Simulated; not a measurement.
# V_N (+1) in a 72-atom cell of AlN (P6_3mc)

One charge state (+1) of a vacancy in AlN (P6_3mc), run in a cell of 72 host atoms with 1 N taken out.

Program: an electronic-structure code. Level of theory: plane-wave PAW DFT, r2SCAN; relaxation and single points of a defect supercell at fixed charge in a uniform background. Results are calculated unless marked as measured.

### 1. Set-up

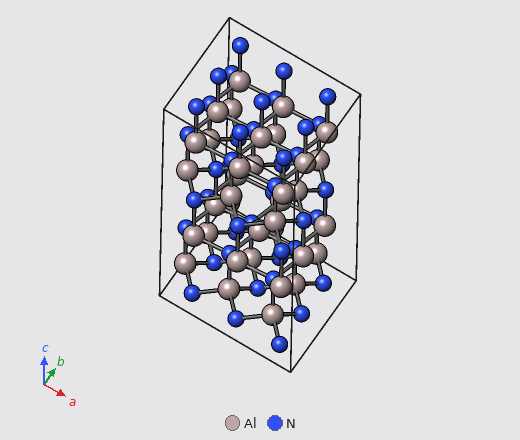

The starting structure, seen slightly off an axis (aluminium light grey, nitrogen blue). Some periodic images of atoms are drawn too.

The cell holds 71 atoms: 36 Al and 35 N. Its edges and angles: a = 9.459 Å, b = 9.459 Å, c = 10.106 Å, α = 90.0°, β = 90.0°, γ = 120.0°. It derives from AlN (space group P6_3mc). Nearest the centre at fractional (0.556, 0.444, 0.440): Al26 at 1.92 Å, Al57 at 1.92 Å, Al34 at 1.92 Å, Al33 at 1.93 Å, N63 at 3.11 Å, N32 at 3.11 Å, N39 at 3.11 Å, N28 at 3.11 Å. The cell carries charge +1.

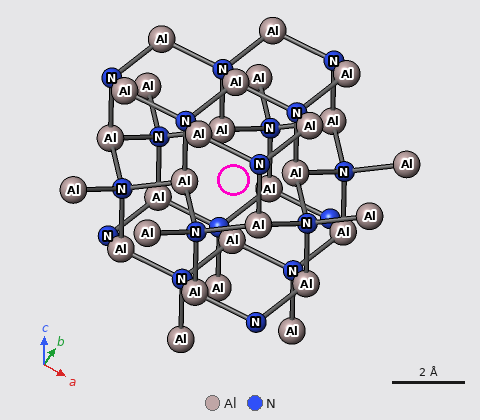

The atoms within 5 Å of the centre. A ring marks the centre wherever it is empty.

As a file:

```xyz
71
Lattice="9.4594 0.0000 0.0000 -4.7297 8.1920 0.0000 0.0000 0.0000 10.1058" Properties=species:S:1:pos:R:3 pbc="T T T"
Al    1.5766    0.9102    2.5224
Al    0.0000    1.8205    5.0489
N     1.5766    0.9102    4.4506
N     0.0000    1.8205    1.9241
Al    1.5766    0.9102    7.5753
Al    0.0000    1.8205   10.1018
N     1.5766    0.9102    9.5035
N     0.0000    1.8205    6.9770
Al    0.0000    3.6409    2.5224
Al   -1.5766    4.5511    5.0489
N     0.0000    3.6409    4.4506
N    -1.5766    4.5511    1.9241
Al    0.0000    3.6409    7.5753
Al   -1.5766    4.5511   10.1018
N     0.0000    3.6409    9.5035
N    -1.5766    4.5511    6.9770
Al   -1.5766    6.3716    2.5224
Al   -3.1531    7.2818    5.0489
N    -1.5766    6.3716    4.4506
N    -3.1531    7.2818    1.9241
Al   -1.5766    6.3716    7.5753
Al   -3.1531    7.2818   10.1018
N    -1.5766    6.3716    9.5035
N    -3.1531    7.2818    6.9770
Al    4.7297    0.9102    2.5224
Al    3.1531    1.8205    5.0489
N     4.7297    0.9102    4.4506
N     3.1531    1.8205    1.9241
Al    4.7297    0.9102    7.5753
Al    3.1531    1.8205   10.1018
N     4.7297    0.9102    9.5035
N     3.1531    1.8205    6.9770
Al    3.1531    3.6409    2.5224
Al    1.5766    4.5511    5.0489
N     1.5766    4.5511    1.9241
Al    3.1531    3.6409    7.5753
Al    1.5766    4.5511   10.1018
N     3.1531    3.6409    9.5035
N     1.5766    4.5511    6.9770
Al    1.5766    6.3716    2.5224
Al    0.0000    7.2818    5.0489
N     1.5766    6.3716    4.4506
N     0.0000    7.2818    1.9241
Al    1.5766    6.3716    7.5753
Al    0.0000    7.2818   10.1018
N     1.5766    6.3716    9.5035
N     0.0000    7.2818    6.9770
Al    7.8828    0.9102    2.5224
Al    6.3062    1.8205    5.0489
N     7.8828    0.9102    4.4506
N     6.3062    1.8205    1.9241
Al    7.8828    0.9102    7.5753
Al    6.3062    1.8205   10.1018
N     7.8828    0.9102    9.5035
N     6.3062    1.8205    6.9770
Al    6.3062    3.6409    2.5224
Al    4.7297    4.5511    5.0489
N     6.3062    3.6409    4.4506
N     4.7297    4.5511    1.9241
Al    6.3062    3.6409    7.5753
Al    4.7297    4.5511   10.1018
N     6.3062    3.6409    9.5035
N     4.7297    4.5511    6.9770
Al    4.7297    6.3716    2.5224
Al    3.1531    7.2818    5.0489
N     4.7297    6.3716    4.4506
N     3.1531    7.2818    1.9241
Al    4.7297    6.3716    7.5753
Al    3.1531    7.2818   10.1018
N     4.7297    6.3716    9.5035
N     3.1531    7.2818    6.9770
```

Known beforehand: the electronic dielectric constant, (4.49, 4.49, 4.72), and the static one, (8.15, 8.15, 9.65), computed on the host (DFPT, PBEsol, on the r2SCAN cell), and a cell off the functional's own equilibrium shifts the ionic part.

The relaxed host is scaled by +1.5 % along all axes; the dielectric constants are those of the unstrained host.

The cell's shortest repeat is 9.5 Å.

### 2. Geometry, r2SCAN

Each atom starts 0.05 Å or so off its site in a random direction: a symmetric start keeps its symmetry, and would miss off-centre moves and Jahn–Teller distortions. Forces are taken at one point at (¼, ¼, ¼). The cell holds 1 electron fewer than the neutral one, with a uniform background that keeps it neutral on the whole.

Input file qp1.relax/input.yaml:

```yaml
crystal:
  lattice:
    - [3.15311967, 3.0e-08, 0.0]
    - [-1.57655986, 2.73068172, 0.0]
    - [0.0, 0.0, 5.05291244]
  atoms:
    - { symbol: Al, position: [0.66666667, 0.33333333, 0.49920333] }
    - { symbol: Al, position: [0.33333333, 0.66666667, 0.99920333] }
    - { symbol: "N", position: [0.66666667, 0.33333333, 0.88079667] }
    - { symbol: "N", position: [0.33333333, 0.66666667, 0.38079667] }
  supercell: [3, 3, 2]
  defects: [{ vacancy: 34 }]
total_charge: 1
basis:
  ecutwfc: 500
  xc_grid: 2
hamiltonian:
  xc: r2scan
  pseudopotentials: { kind: paw, paw: { folder: soft_1 } }
kpoints:
  mp_grid: { grid: [1, 1, 1], shift: [0.25, 0.25, 0.25] }
scf:
  occupations: { method: fixed }
  max_iter: 80
output:
  forces: true
  charged_corrections: { epsilon: [4.49, 4.49, 4.72], static_epsilon: [8.15, 8.15, 9.65] }
relax:
  f_tol: 0.02
  max_steps: 80
  random_displacement: { amplitude: 0.05, seed: 6019 }
checkpoint:
  write: "../qp1.relax.run"
  compress: false
  write_wavefunctions: true
  write_every: 100000
```

Run with:

```bash
> dft run input.yaml --threads 4 --pin off --max-ram 7536MiB --backend cpu --events-out ev --progress --plain --runs-dir out
```

Numbers of over 12 decimals in the logs are rounded to 6 here.

Log:

```text
[... repeated set-up lines and file paths are left out, and long positions are rounded to six places ...]
Engine: dft, aarch64-unknown-linux-gnu
Pseudopotentials: kind: paw
Pseudopotential: Al, paw, valence charge 3, recommended cutoff 500 eV (meta_gga), soft_1/Al.paw
Pseudopotential: N, paw, valence charge 5, recommended cutoff 500 eV (meta_gga), soft_1/N.paw
Functional definition: r2SCAN
  parameter k0 = 0.174
  parameter k1 = 0.065
  parameter a1 = 4.9479
  exchange = r2scan_x(k0 = k0, k1 = k1, a1 = a1)
  correlation = r2scan_c
Crystal: 71 atoms, lattice volume = 783.115 Å³
Basis set: ecut = 500 eV, 19945 PW (Γ), exchange–correlation on 144×144×150 points (8 copies of the dense FFT grid, shifted against one another)
Bands: 212, of which v1, the nominal top of the filled ones, is band 141 counted from 1 (140 counted from 0)
Symmetry: 1 space group operations
k-points: 1
Non-local potential: Al, projectors of the file, l = 0: 2, l = 1: 2, l = 2: 1
Non-local potential: N, projectors of the file, l = 0: 2, l = 1: 2, l = 2: 1
PAW form: soft (Blöchl's): semilocal exchange-correlation on the pseudo side does not see the compensation charge
PAW frozen core: Al, regenerated for the run's functional (the file was generated under x = pbe(κ = 0.804, μ = 0.219515), c = pbe(β = 0.066725))
PAW frozen core: N, regenerated for the run's functional (the file was generated under x = pbe(κ = 0.804, μ = 0.219515), c = pbe(β = 0.066725))
PAW one-centre angular grid: Al, 302 points (default); XC on 160 Gauss nodes
PAW one-centre angular grid: N, 302 points (default); XC on 160 Gauss nodes
Initial density: superposition of atomic densities (chi_scale 0.1, normalization cell, long waves kept (reshape's long-wave potential 0.19 eV rms))
Initial wavefunctions: pseudopotential atomic-orbital guess
Functional: x = r2scan, c = r2scan; τ floored in thin density (d = 2e-4 eV/Å³)
SCF iter   1: F=—  HF=-33079.290550 eV  |F-HF|=—  |Δ(HF+E_count)|=         —  Δρ=1.30e-1  dr2=1.68e2  dr2_τ=1.81e1  ethr=3.10e-3  ⟨swp⟩=5.0  Hψ=663  notcnv=0  defer=68
preconditioner: auto → Resta (q_TF=auto, 2.301 Å⁻¹)  ε∞=3.3  [insulator: Δε(μ)=3.806 eV  Ē_g=14.741 eV  n_scr=162 (ndim 8)  ℏωp=22.3 eV  f_vac=0.000  ε∞_Penn≈3.3]
SCF iter   2: F=—  HF=-33038.160902 eV  |F-HF|=—  |Δ(HF+E_count)|=    4.11e1  Δρ=4.57e-2  dr2=1.05e1  dr2_τ=4.03e0  ethr=3.10e-3  ⟨swp⟩=4.0  Hψ=466  notcnv=0  defer=68
SCF iter   3: F=—  HF=-33042.010447 eV  |F-HF|=—  |Δ(HF+E_count)|=    3.85e0  Δρ=2.39e-2  dr2=2.96e0  dr2_τ=1.49e-1  ethr=3.10e-3  ⟨swp⟩=2.0  Hψ=223  notcnv=0  defer=68
SCF iter   4: F=—  HF=-33042.300229 eV  |F-HF|=—  |Δ(HF+E_count)|=   2.90e-1  Δρ=2.46e-3  dr2=4.34e-2  dr2_τ=5.94e-3  ethr=1.05e-3  ⟨swp⟩=3.0  Hψ=289  notcnv=0  defer=68
SCF iter   5: F=—  HF=-33042.297123 eV  |F-HF|=—  |Δ(HF+E_count)|=   3.11e-3  Δρ=1.05e-3  dr2=8.15e-3  dr2_τ=1.43e-3  ethr=1.54e-5  ⟨swp⟩=3.0  Hψ=291  notcnv=0  defer=69
SCF iter   6: F=—  HF=-33042.295740 eV  |F-HF|=—  |Δ(HF+E_count)|=   1.38e-3  Δρ=2.14e-4  dr2=4.50e-4  dr2_τ=1.67e-5  ethr=2.89e-6  ⟨swp⟩=3.0  Hψ=355  notcnv=0  defer=69
SCF iter   7: F=—  HF=-33042.295845 eV  |F-HF|=—  |Δ(HF+E_count)|=   1.05e-4  Δρ=7.61e-5  dr2=4.35e-5  dr2_τ=6.19e-6  ethr=1.59e-7  ⟨swp⟩=2.0  Hψ=285  notcnv=0  defer=69
SCF iter   8: F=-33042.295837 eV  HF=-33042.295838 eV  |F-HF|=1.09e-6  |Δ(HF+E_count)|=   6.94e-6  Δρ=2.44e-5  dr2=4.28e-6  dr2_τ=4.90e-7  ethr=3.55e-9  ⟨swp⟩=4.0  Hψ=568  notcnv=0
SCF 1 converged in 8 iterations: F = -33042.295837 eV  dr2 = 4.28e-6
  greatest PAW one-centre occupation: 0.798 electrons in one spin orbital (limit 2), on the N atom at site 7 (counted from 0), in its partial waves of l = 0
relax step   1: F+E_penalty+E_count = -33042.29583715 eV  Δ(F+E_penalty+E_count) = +0.000e0 eV  max|allowed force component| = 1.822e0 eV/Å  Δτ_max = 0.0000 Å  (8 SCF iters, dr2 threshold 1.00e-5 eV, accepted)
[... the SCF cycles and remarks between the steps are left out from here to the last step ...]
relax step   2: F+E_penalty+E_count = -33043.70926046 eV  Δ(F+E_penalty+E_count) = -1.413e0 eV  max|allowed force component| = 8.697e-1 eV/Å  Δτ_max = 0.1354 Å  (6 SCF iters, dr2 threshold 1.00e-4 eV, accepted)
relax step   3: F+E_penalty+E_count = -33044.21625237 eV  Δ(F+E_penalty+E_count) = -5.070e-1 eV  max|allowed force component| = 7.029e-2 eV/Å  Δτ_max = 0.0692 Å  (6 SCF iters, dr2 threshold 4.73e-5 eV, accepted)
relax step   4: F+E_penalty+E_count = -33044.21831495 eV  Δ(F+E_penalty+E_count) = -2.063e-3 eV  max|allowed force component| = 3.333e-2 eV/Å  Δτ_max = 0.0117 Å  (6 SCF iters, accepted)
SCF iter   1: F=—  HF=-33044.219277 eV  |F-HF|=—  |Δ(HF+E_count)|=         —  Δρ=2.12e-4  dr2=4.99e-4  dr2_τ=1.56e-3  ethr=1.52e-6  ⟨swp⟩=5.0  Hψ=413  notcnv=0  defer=69
SCF iter   2: F=—  HF=-33044.219147 eV  |F-HF|=—  |Δ(HF+E_count)|=   1.30e-4  Δρ=1.24e-4  dr2=1.51e-4  dr2_τ=2.07e-6  ethr=1.77e-7  ⟨swp⟩=2.0  Hψ=326  notcnv=0  defer=65
SCF iter   3: F=—  HF=-33044.219097 eV  |F-HF|=—  |Δ(HF+E_count)|=   5.05e-5  Δρ=3.22e-5  dr2=6.51e-6  dr2_τ=1.31e-6  ethr=5.35e-8  ⟨swp⟩=2.0  Hψ=272  notcnv=0  defer=65
SCF iter   4: F=—  HF=-33044.218584 eV  |F-HF|=—  |Δ(HF+E_count)|=   5.13e-4  Δρ=1.19e-5  dr2=7.68e-7  dr2_τ=8.95e-8  ethr=2.31e-9  ⟨swp⟩=2.0  Hψ=287  notcnv=0  defer=65
SCF iter   5: F=-33044.218585 eV  HF=-33044.218585 eV  |F-HF|=2.88e-9  |Δ(HF+E_count)|=   3.21e-7  Δρ=2.96e-6  dr2=7.37e-8  dr2_τ=6.63e-9  ethr=3.55e-11  ⟨swp⟩=4.0  Hψ=604  notcnv=0
SCF 5 converged in 5 iterations: F = -33044.218585 eV  dr2 = 7.37e-8
relax step   5: F+E_penalty+E_count = -33044.21858455 eV  Δ(F+E_penalty+E_count) = -2.696e-4 eV  max|allowed force component| = 1.875e-2 eV/Å  Δτ_max = 0.0056 Å  (5 SCF iters, accepted)
NSCF: frozen V_eff on 1 k-points
the band table was solved once a step of the walk had ended and its energy, with any forces and stress, was formed, with the checks that follow a solve (1182 applications of the Hamiltonian). They found nothing against the state; [...]
iter 1 solved again at ethr=2.62e-11 eV; its pass at ethr=3.10e-3 eV (dr2=7.38e-8 eV) is discarded
SCF iter   1: F=—  HF=-33044.218585 eV  |F-HF|=—  |Δ(HF+E_count)|=         —  Δρ=2.96e-6  dr2=7.37e-8  dr2_τ=6.62e-9  ethr=2.62e-11  ⟨swp⟩=1.0  Hψ=589  notcnv=0
SCF iter   2: F=-33044.218585 eV  HF=-33044.218585 eV  |F-HF|=8.40e-9  |Δ(HF+E_count)|=   5.89e-9  Δρ=1.74e-6  dr2=2.43e-8  dr2_τ=7.52e-10  ethr=2.61e-11  ⟨swp⟩=3.0  Hψ=463  notcnv=0
SCF 6 converged in 2 iterations: F = -33044.218585 eV  dr2 = 2.43e-8
NSCF: frozen V_eff on 1 k-points
the band table was solved once a step of the walk had ended and its energy, with any forces and stress, was formed, with the checks that follow a solve (779 applications of the Hamiltonian). They found nothing against the state; [...]
SCF converged after 2 iterations
Free energy (F): -33044.218585 eV
Harris-Foulkes:  -33044.218585 eV  (|F-HF|=8.40e-9)
Internal energy: -33044.218585 eV  (E = F + TS)
E sigma→0 (E₀):  -33044.218585 eV
Fermi energy:    6.999922 eV
--- Per-component energies (eV) ---
  E_band       = 275.955507
  E_kinetic    = 5460.342014
  E_local      = -7795.820928  (includes V_loc(G=0)·N_el)
  E_nonlocal   = 1520.165329
  E_hartree    = 2918.357182
  E_xc         = -3373.820669
  E_vxc        = -4115.286976  (∫ρ·V_xc dr)
  E_paw        = -21636.652882  (= ΣΔE_a)
  E_vpaw       = -850.483829  (= ΣTr[D̂ρ^β])
  E_aug_tail   = 0.000090  (compensation charges beyond the density's cutoff)
  E_vtau       = 220.325561  (kinetic-family band-sum trace: ∫τ·v_τ [+ j·A + Jᵃ·Aᵃ] dr)
  E_ewald      = -10133.590061
  E_core_change = -3.198660  (= ΣΔE_core)
  E_smearing   = -0.000000  (= −TS)
  E_closure    = -0.000000  (closes the sum)
  E_deformation_potential = 16.348366  (in the stress; not in F)
  Σ components = -33044.218585   (vs F -33044.218585, Δ=0.00e0)
--- Forces (eV/Å), atoms counted from 1 ---
  atom   1  Al    -0.00542985     0.01196001     0.01213439
  atom   2  Al     0.00952260     0.00569301     0.00402199
  [... 23 atoms left out ...]
  atom  26  Al     0.00636406     0.00307909     0.00989292
  [... 1 atom left out ...]
  atom  28  N      0.00565382    -0.01621311    -0.01358579
  [... 3 atoms left out ...]
  atom  32  N     -0.00074279    -0.00069260     0.01209063
  atom  33  Al    -0.00553102     0.01105107     0.00631198
  atom  34  Al     0.01054520     0.00042820     0.00693966
  atom  35  N      0.00237419    -0.00018209    -0.00820092
  [... 3 atoms left out ...]
  atom  39  N     -0.00015421    -0.00273185     0.00289839
  [... 17 atoms left out ...]
  atom  57  Al    -0.00262740    -0.00500369     0.00470861
  [... 1 atom left out ...]
  atom  59  N      0.00337505    -0.00613410    -0.01143205
  [... 3 atoms left out ...]
  atom  63  N     -0.00351298    -0.00293703     0.00841034
  [... 8 atoms left out ...]
  max |Σ_I F_I| component: 4.56e-3 eV/Å
--- Charged-cell corrections in eV (Makov–Payne, q = +1.000 e, ε = [8.150, 8.150, 9.650]) ---
  F (periodic)     = -33044.218585  (uncorrected; the corrections below are reported, never added to it)
  E_corr1          = +0.258894  (monopole, q²α_M/2ε̄L, of the cell on which ε is isotropic)
  F Makov-Payne    = -33043.959690  (F + E_corr1; no measured alignment; for a localised charge, not one spread in a band: unchecked)
  no potential alignment in this run, which stands beside a crystal: run the host's input off dft write-host-input, and read the two finished runs by dft place-levels (neither reads a slab, a wire or a sheet, whose cell leaves a vacuum)
--- Band table (eV) ---
  k-point 0: bands = ["-9.0309", "-8.7438", "-8.7309", "-8.6072", [... 204 left out ...] "16.8340", "16.8582", "16.8845", "16.9165"]
--- Relaxed structure (5 steps of the walk, 5 accepted, 0 SCFs on fresh bases) ---
  F+E_penalty+E_count = -33044.21858455 eV   max|allowed force component| = 1.875e-2 eV/Å
  atoms:
    - { symbol: Al, position: [0.220685, 0.110595, 0.249738] }
    - { symbol: Al, position: [0.109989, 0.221494, 0.500786] }
    [... 23 atoms left out ...]
    - { symbol: Al, position: [0.439438, 0.213256, 0.502280] }
    [... 1 atom left out ...]
    - { symbol: N, position: [0.443985, 0.221929, 0.191386] }
    [... 3 atoms left out ...]
    - { symbol: N, position: [0.444273, 0.222499, 0.690005] }
    - { symbol: Al, position: [0.555024, 0.444396, 0.237726] }
    - { symbol: Al, position: [0.439659, 0.559774, 0.502519] }
    - { symbol: N, position: [0.443969, 0.555441, 0.191005] }
    [... 3 atoms left out ...]
    - { symbol: N, position: [0.444292, 0.555196, 0.690310] }
    [... 17 atoms left out ...]
    - { symbol: Al, position: [0.786263, 0.560027, 0.502351] }
    [... 1 atom left out ...]
    - { symbol: N, position: [0.777613, 0.555548, 0.191405] }
    [... 3 atoms left out ...]
    - { symbol: N, position: [0.777020, 0.555198, 0.690099] }
    [... 8 atoms left out ...]
```

Run time: 74 s. Hardware: 4 threads of Arm Neoverse V1, shared host; peak memory 1.6 GiB; 4.7 min of CPU time.

Relaxation path:

```
step  energy less that of the first step (eV)  largest force component (eV/Å)
   1                                   0.0000                          1.8222
   2                                  -1.4134                          0.8697
   3                                  -1.9204                          0.0703
   4                                  -1.9225                          0.0333
   5                                  -1.9227                          0.0187
```

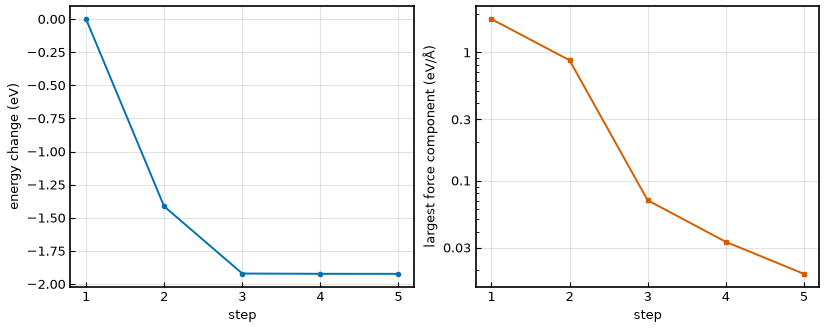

Energy and largest force along the relaxation.

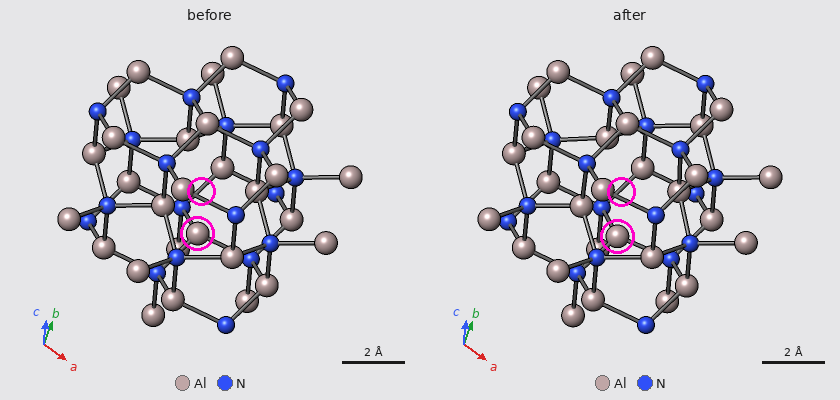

Before and after: the atoms that start within 5 Å of the centre. Al33, which moves most, is ringed if it is among them. A ring with no atom in it marks the empty centre.

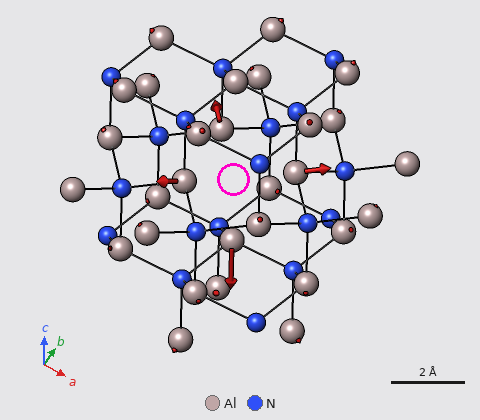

Displacements in the relaxation from the typed sites near the centre, exaggerated, the mean shift taken out; the longest in the cell stands for 0.12 Å. A ring marks the centre wherever it is empty.

The atoms that moved most (Å, from the sites as typed, ahead of the random displacement, the mean shift of all atoms taken out):

```csv
atom,dx,dy,dz,length
Al33,-0.001,0.000,-0.123,0.123
Al57,0.063,0.037,0.024,0.077
Al26,-0.001,-0.073,0.024,0.077
Al34,-0.061,0.035,0.026,0.075
Al37,-0.008,0.004,-0.013,0.016
Al44,0.002,0.011,0.009,0.014
Al13,-0.008,-0.007,0.009,0.014
Al68,-0.002,0.011,0.009,0.014
```

The largest force component ends at 0.0187 eV/Å, within the tolerance of 0.02 eV/Å. The energy fell by 1.92 eV, counted from the randomly displaced start.

The atoms nearest to the centre after the run:

| atom | distance (Å) |
| --- | --- |
| Al57 | 1.991 |
| Al26 | 1.994 |
| Al34 | 1.996 |
| Al33 | 2.048 |
| N59 | 3.105 |
| N28 | 3.107 |
| N63 | 3.108 |
| N32 | 3.109 |
| N35 | 3.111 |
| N39 | 3.112 |
| Al36 | 3.132 |
| N58 | 3.144 |
| N27 | 3.147 |
| N66 | 3.148 |
| N42 | 3.152 |
| N3 | 3.153 |

(Part 1 of 2 ends here.)

[Logs are printed without paths, hosts, clocks, repeated set-up lines and the standing remarks that a program may print on its own settings, such as how far it seeks lower states.]

[Hosts, paths, dates, database ids (printed as entryN), source tags and the programs' standing remarks are cut or masked in the printed files.]

[A defect's name tells the site on which it was built; relaxed atoms can leave that site.]

[For some hosts the program warned that the k-mesh of the response run may be too coarse for force constants and the static dielectric constant; such warnings are not shown here.]
